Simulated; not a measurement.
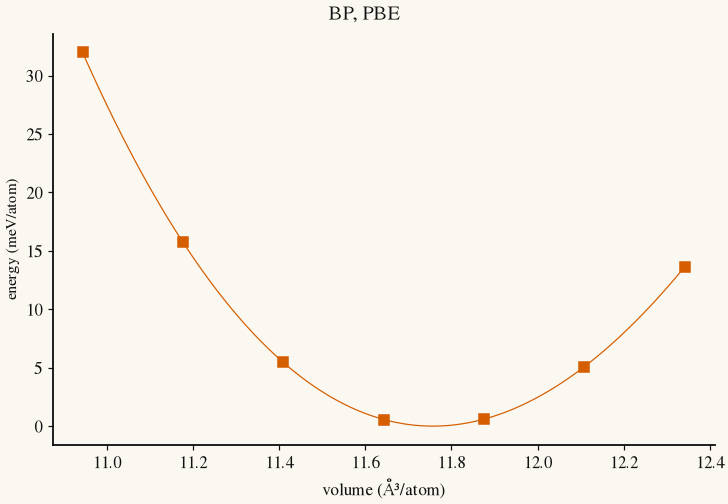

The figure shows the energy against volume for BP, space group P6_3mc (No. 186).

Cell as given: a = 3.188 Å, b = 3.188 Å, c = 5.290 Å, α = 90.00°, β = 90.00°, γ = 120.00°; 4 atoms.

Calculation: all-electron LAPW DFT, no spin polarisation; energies at scaled volumes of the given cell, shape and fractions fixed, counted from the fit's minimum, third-order Birch-Murnaghan fit. Level: PBE.

- k mesh: 10×10×5
- occupations: Fermi–Dirac
- smearing width: 0.05 eV
- potentials: all electron LAPW, scalar relativistic
- program settings: basis error eV/atom 0.001

Q: What equilibrium volume and bulk modulus follow from the curve?

A: A third-order Birch–Murnaghan fit gives V0 = 11.76 Å³/atom, B0 = 162 GPa and B′ = 3.8.

Keep in mind: shape and atomic fractions are frozen while scaling, which makes layered, chain and framework solids too stiff.

Timing: the PBE equation of state behind this (4 atoms in its input) took 22 s (wall time) on 2 threads of AMD EPYC 9B45 (Zen 5). The host was shared, so the time is rough. The program was a development build.
